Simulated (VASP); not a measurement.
## InNi2SbO6: energy above the lowest point against volume scale, fitted and tested on a withheld row

System: InNi2SbO6, 1 In, 2 Ni, 1 Sb and 6 O in the cell, space group R3. From the study “InNi2SbO6 with PBEsol + U: from relaxation to properties”.

Method: PBEsol, DFT+U (Ni d 5 eV), spin-polarised from an antiferromagnetic start; plane waves and PAW (In_d, Ni, Sb, O) (VASP 6.6.1). Settings shared by all rows: PAW release PBE 64, 6×6×6 k-mesh, ENCUT 520 eV, ISMEAR 0, SIGMA 0.05 eV, starting moments 0.003 1.701 -1.707 -0.003 0.005 0.005 0.005 -0.004 -0.004 -0.004 μB. Spin-orbit coupling is left out, and with elements this heavy it would split and shift bands near the edges, and it can change the kind of a small gap. Only the typed magnetic starts were tried, so the magnetic ground state may differ and with it the other results. No search among competing phases was made, and a listed structure need not be the one stable at ambient conditions. All values are for a static lattice at zero temperature.

The table, with one value held back:

| volume scale | energy above the lowest point (meV/atom) |
| --- | --- |
| 0.94 | 27.83 |
| 0.96 | 12.11 |
| 0.98 | ? |
| 1 | 0.00 |
| 1.02 | 2.26 |
| 1.04 | 9.28 |
| 1.06 | 20.54 |

Q: Choose a law, fit it, and give the withheld energy above the lowest point (volume scale = 0.98).

**Law.** Energy against volume follows the Birch–Murnaghan form, which is a polynomial in the Eulerian strain: third order, a cubic in t = (V/1)^(−2/3) − 1. In symbols, E = c0 + c1 t + c2 t² + c3 t³, with energy above the lowest point in meV/atom.

**Fit.** Least squares on 6 rows gives c0 = 0.0024127, c1 = 22.8617, c2 = 14938.4 and c3 = 4988.39.

| volume scale | t | computed | fit | computed − fit |
| --- | --- | --- | --- | --- |
| 0.94 | 0.042113 | 27.83 | 27.831 | -0.001 |
| 0.96 | 0.027588 | 12.11 | 12.108 | 0.002 |
| 1 | 0 | 0.00 | 0.002 | -0.002 |
| 1.02 | -0.013115 | 2.26 | 2.261 | -0.001 |
| 1.04 | -0.025808 | 9.28 | 9.277 | 0.003 |
| 1.06 | -0.038101 | 20.54 | 20.541 | -0.001 |

The slope vanishes at t = -7.66e-4, so the minimum lies at V = 1 × (1 + t)^(−3/2) = 1.001.

Shape and fractional positions are held, so this modulus can lie above that of a cell free to relax.

**Prediction.** At volume scale = 0.98, t = 0.01356, so the law predicts 3.071 meV/atom. The computed value is 3.07 meV/atom, within one unit of its last digit of the prediction. The row lies between fitted rows, so this is an interpolation. The miss is of the size of the rounding of the printed values.

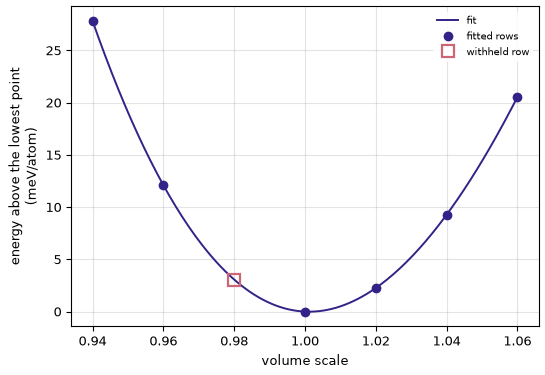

The rows, the fitted law and the withheld row.

Wall times in the study that this comes from, which may hold more runs than are used here (VASP, SCF, PBEsol+U, spin-polarised, InNi2SbO6, 10 atoms, k-mesh 6×6×6, cutoff 520 eV): 7 runs, 49 to 68 s each, on 8 MPI ranks of Intel Xeon 6975P-C (Granite Rapids), shared host.

[Hosts, paths, dates, database ids (printed as entryN), source tags and the programs' standing remarks are cut or masked in the printed files.]

[A measured line is paired with the nearest computed mode of its activity, which favours agreement.]

[In band tables of VASP the shares of atoms and orbitals are scaled to a sum of 1 inside the atoms' spheres.]
